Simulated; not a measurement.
# Preparing AlCl3 (C2/m) as a host crystal

Aim: the runs on the perfect crystal AlCl3 (C2/m) that a defect calculation needs first.

Calculated with an electronic-structure code; plane-wave PAW DFT, PBEsol; single point of the host's primitive cell on a dense mesh, in the first sound run; inputs show where later runs differ.

**1. Set-up**

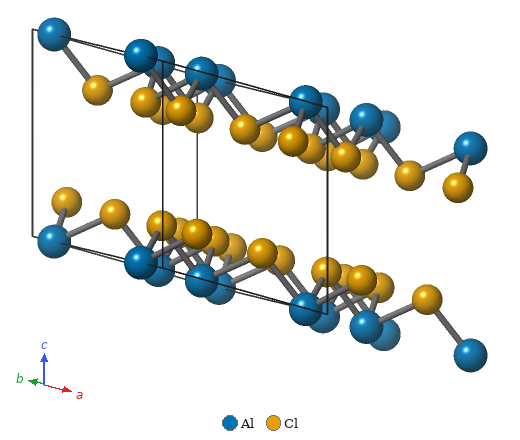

Start, viewed slightly off an axis; aluminium blue, chlorine orange. 2×1×1 cells are drawn. This picture shows the conventional cell, with its axes. Some periodic images of atoms are drawn too.

**2. Primitive cell on a dense mesh**

A dense mesh gives the host's converged energy, against which the supercell's sampling is tested.

Contents of dense/input.yaml:

```yaml
crystal:
  lattice:
    - [2.9668303453, -5.138118426, 0.0017750946]
    - [2.9668303453, 5.138118426, 0.0017750946]
    - [-1.9059097029, 0.0, 6.2958800045]
  atoms:
    - { symbol: Al, position: [0.8333672642, 0.1666327358, 0.0] }
    - { symbol: Al, position: [0.1666327358, 0.8333672642, 0.0] }
    - { symbol: Cl, position: [0.7917932943, 0.7917932943, 0.7889144633] }
    - { symbol: Cl, position: [0.2082067057, 0.2082067057, 0.2110855367] }
    - { symbol: Cl, position: [0.5676065227, 0.9269155409, 0.2109090218] }
    - { symbol: Cl, position: [0.0730844591, 0.4323934773, 0.7890909782] }
    - { symbol: Cl, position: [0.4323934773, 0.0730844591, 0.7890909782] }
    - { symbol: Cl, position: [0.9269155409, 0.5676065227, 0.2109090218] }
basis:
  ecutwfc: 420
  xc_grid: 2
hamiltonian:
  xc: pbesol
kpoints:
  mp_grid: { grid: [6, 6, 5] }
scf:
  occupations: { method: fermi_dirac, width: 0.01 }
  max_iter: 80
```

The run is started by

```sh
dft run input.yaml --threads 4 --pin off --max-ram 7536MiB --backend cpu --events-out ev --progress --plain --runs-dir out
```

Numbers of over 12 decimals in the logs are rounded to 6 here.

Output:

```text
Engine: dft, x86_64-unknown-linux-gnu
Pseudopotentials: kind: paw
Pseudopotential: Al, paw, valence charge 3, recommended cutoff 420 eV (normal), Al.paw
Pseudopotential: Cl, paw, valence charge 7, recommended cutoff 420 eV (normal), Cl.paw
Functional definition: PBEsol
  exchange = pbesol_x
  correlation = pbesol_c
Crystal: 8 atoms, lattice volume = 191.983 Å³
Basis set: ecut = 420 eV, 3733 PW (Γ), exchange–correlation on 80×80×90 points (8 copies of the dense FFT grid, shifted against one another)
Bands: 32, of which v1, the nominal top of the filled ones, is band 24 counted from 1 (23 counted from 0)
Symmetry: 4 space group operations
Space group: C2/m (ITA 12), of the structure as read, at distance tolerance 5.8e-5 Å
k-points: 55 of 180
Non-local potential: Al, projectors of the file, l = 0: 2, l = 1: 2, l = 2: 1
Non-local potential: Cl, projectors of the file, l = 0: 2, l = 1: 2, l = 2: 2
PAW form: soft (Blöchl's): semilocal exchange-correlation on the pseudo side does not see the compensation charge
PAW frozen core: Al, regenerated for the run's functional, and the local potential with it (the file was generated under x = pbe(κ = 0.804, μ = 0.219515), c = pbe(β = 0.066725))
PAW frozen core: Cl, regenerated for the run's functional, and the local potential with it (the file was generated under x = pbe(κ = 0.804, μ = 0.219515), c = pbe(β = 0.066725))
PAW one-centre angular grid: Al, 110 points (default); XC on 64 Gauss nodes
PAW one-centre angular grid: Cl, 110 points (default); XC on 64 Gauss nodes
Initial density: superposition of atomic densities (neutral atoms: chi_scale 0, normalization atom), corrected by the library's trained network
Initial wavefunctions: pseudopotential atomic-orbital guess
Functional: x = pbesol(κ = 0.804, μ = 0.123457), c = pbesol(β = 0.046)
SCF iter   1: F=—  HF=-7426.272843 eV  |F-HF|=—  |Δ(HF+E_count)|=         —  Δρ=3.82e-3  dr2=3.89e-2  ethr=1.77e-3  ⟨swp⟩=9.5  Hψ=10379  notcnv=0
preconditioner: auto → Resta (q_TF=auto, 2.165 Å⁻¹)  ε∞=3.2  [insulator: Δε(μ)=5.271 eV  Ē_g=12.416 eV  σ=0.010 eV  W_gap=1.00  n_scr=32 (ndim 8)  ℏωp=18.6 eV  f_vac=0.102  D(μ)=0.00/eV (n_scr^D=0)  ε∞_Penn≈3.2]
SCF iter   2: F=—  HF=-7426.263970 eV  |F-HF|=—  |Δ(HF+E_count)|=   8.87e-3  Δρ=1.61e-3  dr2=5.99e-3  ethr=8.10e-5  ⟨swp⟩=3.3  Hψ=3778  notcnv=0  defer=143
SCF iter   3: F=—  HF=-7426.263286 eV  |F-HF|=—  |Δ(HF+E_count)|=   6.85e-4  Δρ=4.10e-4  dr2=2.85e-4  ethr=1.25e-5  ⟨swp⟩=2.9  Hψ=2942  notcnv=0  defer=88
automatic band count: iteration 3 solves 31 bands in place of 32: the levels show a gap, and the empty bands left out lie too high to hold charge; the band table lists the bands solved (type scf.n_extra_bands for more)
SCF iter   4: F=—  HF=-7426.263354 eV  |F-HF|=—  |Δ(HF+E_count)|=   6.88e-5  Δρ=1.52e-4  dr2=9.08e-5  ethr=5.95e-7  ⟨swp⟩=2.0  Hψ=2802  notcnv=0  defer=88
SCF iter   5: F=—  HF=-7426.263420 eV  |F-HF|=—  |Δ(HF+E_count)|=   6.52e-5  Δρ=3.89e-5  dr2=6.73e-6  ethr=1.89e-7  ⟨swp⟩=2.0  Hψ=2479  notcnv=0  defer=88
SCF iter   6: F=—  HF=-7426.263422 eV  |F-HF|=—  |Δ(HF+E_count)|=   2.08e-6  Δρ=9.40e-6  dr2=3.07e-7  ethr=1.40e-8  ⟨swp⟩=2.0  Hψ=2562  notcnv=0  defer=88
SCF iter   7: F=-7426.263422 eV  HF=-7426.263422 eV  |F-HF|=3.14e-9  |Δ(HF+E_count)|=   2.25e-7  Δρ=2.54e-6  dr2=2.55e-8  ethr=4.00e-10  ⟨swp⟩=2.0  Hψ=3245  notcnv=0
SCF 1 converged in 7 iterations: F = -7426.263422 eV  dr2 = 2.55e-8
  greatest PAW one-centre occupation: 0.907 electrons in one spin orbital (limit 2), on the Cl atom at site 7 (counted from 0), in its partial waves of l = 0
SCF converged after 7 iterations
Free energy (F): -7426.263422 eV
Harris-Foulkes:  -7426.263422 eV  (|F-HF|=3.14e-9)
Internal energy: -7426.263422 eV  (E = F + TS)
E sigma→0 (E₀):  -7426.263422 eV
Fermi energy:    3.910744 eV
--- Per-component energies (eV) ---
  E_band       = -171.677966
  E_kinetic    = 1017.363516
  E_local      = -1793.726406  (includes V_loc(G=0)·N_el)
  E_nonlocal   = 191.667219
  E_hartree    = 595.710425
  E_xc         = -715.876050
  E_vxc        = -788.375172  (∫ρ·V_xc dr)
  E_paw        = -4759.324801  (= ΣΔE_a)
  E_vpaw       = 9.972896  (= ΣTr[D̂ρ^β])
  E_aug_tail   = 0.000560  (compensation charges beyond the density's cutoff)
  E_ewald      = -1962.586757
  E_core_change = 0.508871  (= ΣΔE_core)
  E_smearing   = -0.000000  (= −TS)
  E_closure    = -0.000000  (closes the sum)
  Σ components = -7426.263422   (vs F -7426.263422, Δ=0.00e0)
```

Elapsed: 2.4 s, on 4 threads of Intel Xeon Platinum 8488C (Sapphire Rapids), shared host; peak memory 0.67 GiB.

In the SCF lines HF is the Harris–Foulkes energy and dr2 the Hartree energy of the density residual, in eV; the loop may stop once dr2 is under the threshold and the program's other checks hold. Hψ counts applications of the Hamiltonian.

**3. Self-consistent run**

This step: plane-wave PAW DFT, PBEsol; single point of the defect-free supercell, a test of its k-points.

System of this step: AlCl3 (C2/m). The cell holds 96 atoms: 24 Al and 72 Cl. Its edges and angles: a = 15.698 Å, b = 11.866 Å, c = 13.156 Å, α = 81.7°, β = 102.6°, γ = 79.1°.

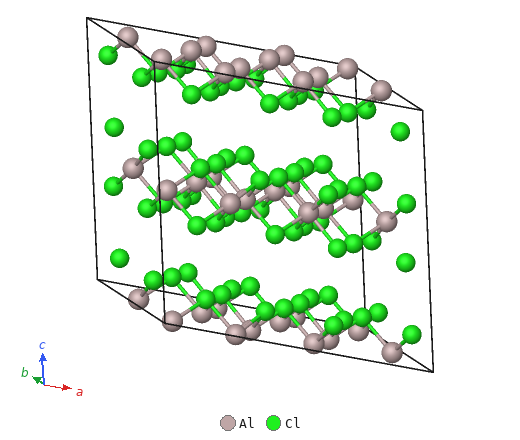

The cell of this step (aluminium light grey, chlorine green). Bonds to atoms that aren't drawn are left out. Some periodic images of atoms are drawn too.

Contents of pristine.sampling/input.yaml:

```yaml
crystal:
  lattice:
    - [11.8673213811, 10.2762368521, 0.0071003784]
    - [-5.9336606905, 10.2762368521, -0.0035501892]
    - [-3.8118194059, 0.0, 12.5917600091]
  atoms:
    - { symbol: Al, position: [0.0555442453, 0.1110884905, 0.0] }
    - { symbol: Al, position: [0.0555442453, 0.6110884905, 0.0] }
    - { symbol: Al, position: [0.3888775786, 0.2777551572, 0.0] }
    - { symbol: Al, position: [0.3888775786, 0.7777551572, 0.0] }
    - { symbol: Al, position: [0.7222109119, 0.4444218239, 0.0] }
    - { symbol: Al, position: [0.7222109119, 0.9444218239, 0.0] }
    - { symbol: Al, position: [0.2777890881, 0.0555781761, 0.0] }
    - { symbol: Al, position: [0.2777890881, 0.5555781761, 0.0] }
    - { symbol: Al, position: [0.6111224214, 0.2222448428, 0.0] }
    - { symbol: Al, position: [0.6111224214, 0.7222448428, 0.0] }
    - { symbol: Al, position: [0.9444557547, 0.3889115095, 0.0] }
    - { symbol: Al, position: [0.9444557547, 0.8889115095, 0.0] }
    - { symbol: Cl, position: [0.2639310981, 0.2360689019, 0.3944572316] }
    - { symbol: Cl, position: [0.2639310981, 0.7360689019, 0.3944572316] }
    - { symbol: Cl, position: [0.5972644314, 0.4027355686, 0.3944572316] }
    - { symbol: Cl, position: [0.5972644314, 0.9027355686, 0.3944572316] }
    - { symbol: Cl, position: [0.9305977647, 0.0694022353, 0.3944572316] }
    - { symbol: Cl, position: [0.9305977647, 0.5694022353, 0.3944572316] }
    - { symbol: Cl, position: [0.0694022353, 0.4305977647, 0.1055427684] }
    - { symbol: Cl, position: [0.0694022353, 0.9305977647, 0.1055427684] }
    - { symbol: Cl, position: [0.4027355686, 0.0972644314, 0.1055427684] }
    - { symbol: Cl, position: [0.4027355686, 0.5972644314, 0.1055427684] }
    - { symbol: Cl, position: [0.7360689019, 0.2639310981, 0.1055427684] }
    - { symbol: Cl, position: [0.7360689019, 0.7639310981, 0.1055427684] }
    - { symbol: Cl, position: [0.308971847, 0.3706826621, 0.1054545109] }
    - { symbol: Cl, position: [0.308971847, 0.8706826621, 0.1054545109] }
    - { symbol: Cl, position: [0.6423051803, 0.0373493288, 0.1054545109] }
    - { symbol: Cl, position: [0.6423051803, 0.5373493288, 0.1054545109] }
    - { symbol: Cl, position: [0.9756385137, 0.2040159954, 0.1054545109] }
    - { symbol: Cl, position: [0.9756385137, 0.7040159954, 0.1054545109] }
[... 60 atom lines left out ...]
    - { symbol: Cl, position: [0.1892021742, 0.1311433167, 0.6054545109] }
    - { symbol: Cl, position: [0.1892021742, 0.6311433167, 0.6054545109] }
    - { symbol: Cl, position: [0.5225355076, 0.2978099833, 0.6054545109] }
    - { symbol: Cl, position: [0.5225355076, 0.7978099833, 0.6054545109] }
    - { symbol: Cl, position: [0.8558688409, 0.46447665, 0.6054545109] }
    - { symbol: Cl, position: [0.8558688409, 0.96447665, 0.6054545109] }
basis:
  ecutwfc: 420
  xc_grid: 2
hamiltonian:
  xc: pbesol
kpoints:
  mp_grid: { grid: [1, 1, 1] }
scf:
  occupations: { method: fermi_dirac, width: 0.01 }
  max_iter: 80
```

Output:

```text
[...]
Crystal: 96 atoms, lattice volume = 2303.791 Å³
Basis set: ecut = 420 eV, 45039 PW (Γ), exchange–correlation on 216×160×180 points (8 copies of the dense FFT grid, shifted against one another)
Bands: 384, of which v1, the nominal top of the filled ones, is band 288 counted from 1 (287 counted from 0)
Symmetry: 24 space group operations
[...]
k-points: 1
[...]
SCF iter   1: F=—  HF=-89115.158496 eV  |F-HF|=—  |Δ(HF+E_count)|=         —  Δρ=3.86e-3  dr2=4.90e-1  ethr=1.77e-3  ⟨swp⟩=7.0  Hψ=1791  notcnv=0  defer=49
[...]
SCF iter   7: F=-89115.042085 eV  HF=-89115.042085 eV  |F-HF|=9.99e-8  |Δ(HF+E_count)|=   1.70e-6  Δρ=1.68e-6  dr2=1.04e-7  ethr=1.74e-10  ⟨swp⟩=3.0  Hψ=695  notcnv=0
SCF 1 converged in 7 iterations: F = -89115.042085 eV  dr2 = 1.04e-7
[...]
SCF converged after 7 iterations
Free energy (F): -89115.042085 eV
[...]
Internal energy: -89115.042085 eV  (E = F + TS)
E sigma→0 (E₀):  -89115.042085 eV
Fermi energy:    3.924025 eV
[...]
```

Wall time 8.6 s (4 threads); peak memory 2.5 GiB.

Numbers from this step:

| Item | Value |
| --- | --- |
| energy over dense mesh | 0.001239 eV/atom |

(Continued in part 2 of 3.)

[Logs are printed without paths, hosts, clocks, repeated set-up lines and the standing remarks that a program may print on its own settings, such as how far it seeks lower states.]

[Hosts, paths, dates, database ids (printed as entryN), source tags and the programs' standing remarks are cut or masked in the printed files.]

[Runs of the host that timed out are not shown.]

[For some hosts the program warned that the k-mesh of the response run may be too coarse for force constants and the static dielectric constant; such warnings are not always shown.]
